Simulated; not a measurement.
**Single-point calculation, with input and output: C₂H₄MgSi**

- system: C₂H₄MgSi
- method: RKS PBE0-D4/def2-TZVPP

The geometry comes from this level: PBE0-D4/def2-TZVP.

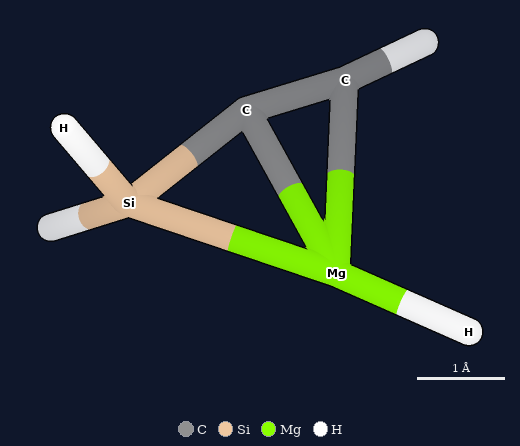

The input geometry (stick view, seen at a tilt). Sticks mark near contacts. Bond lengths as drawn: C–C 1.22 Å, C–H 1.07 Å, C–Mg 2.36 to 2.56 Å, C–Si 1.87 Å, H–Mg 1.70 Å, H–Si 1.49 Å and Mg–Si 2.55 Å.

### The input
```yaml
crystal:
  periodic: [false, false, false]
  atoms:
    - {symbol: C, position_ang: [0.686804, 0.506175, -0.103844]}
    - {symbol: Si, position_ang: [-1.046818, 1.199704, -0.216362]}
    - {symbol: C, position_ang: [1.564760, -0.332972, 0.045858]}
    - {symbol: Mg, position_ang: [-0.798577, -1.296790, 0.255323]}
    - {symbol: H, position_ang: [-1.124596, 1.838362, -1.560081]}
    - {symbol: H, position_ang: [-1.098332, 2.287011, 0.800802]}
    - {symbol: H, position_ang: [2.435938, -0.941350, 0.151779]}
    - {symbol: H, position_ang: [-0.804134, -2.964903, 0.572416]}
basis:
  gaussian: {orbitals: def2-TZVPP}
hamiltonian: {xc: pbe0, dispersion: d4}
output: {orbitals: {seedname: orbitals}}
```

Machine: 2 threads of Arm Neoverse V1, 23 GiB of memory available, shared host.

Launch command:
```bash
dft run in.yaml --threads 2 --pin off --events-out ev --progress --plain --max-ram 4352MiB
```

### Log
```
Functional definition: PBE0
  name "PBE0"
  cite "Adamo & Barone, J. Chem. Phys. 110, 6158 (1999) doi:10.1063/1.478522"
  cite "Perdew, Burke & Ernzerhof, Phys. Rev. Lett. 77, 3865 (1996) doi:10.1103/PhysRevLett.77.3865"
  parent pbe
  parameter a = 0.25
  parameter kappa = 0.804
  parameter beta = 0.06672455060314922
  exchange = (1 - a)*pbe_x(kappa = kappa, mu = beta*pi^2/3) + a*exact_x
  correlation = pbe_c(beta = beta)
1175 factors; their error is unknown
mean field evaluation 1: about -15444.5923 eV, gradient 4.9e1 eV
mean field evaluation 2: about -15437.8686 eV, gradient 6.6e1 eV
mean field evaluation 4: about -15450.8280 eV, gradient 2.7e0 eV
mean field evaluation 8: about -15450.8484 eV, gradient 1.1e-1 eV
mean field evaluation 16: about -15450.8920 eV, gradient 7.0e-5 eV
mean field -15450.89199650 eV, -567.8098078806 hartree, gradient 7.0e-5 eV, S^2 0.000000; 0 other end points of the search recorded, 0 dependent functions left out
reference -15450.89203465 eV, -567.8098092825 hartree; 21, 21 occupied and 171, 171 virtual orbitals, 1175 factors
Total energy: -15451.03729035 eV, -567.8151473313 hartree
```

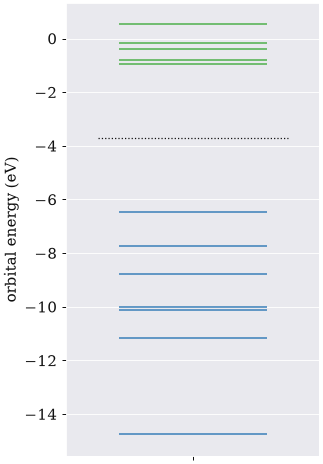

Orbital energies near the frontier; the dotted line parts filled from empty levels, and levels within 0.02 eV of each other stand side by side. Highest filled −6.48 eV, lowest empty −0.94 eV, 5.54 eV apart.

### Summary

```tsv
quantity	value
outcome	converged
total energy	−15451.0373 eV
mean-field energy	−15450.8920 eV
dispersion energy	−0.1453 eV
SCF solution under orbital rotations	stable
HOMO	−6.48 eV
LUMO	−0.94 eV
wall time	3.2 s (CPU time 6.1 s)
peak memory	0.38 GiB
```
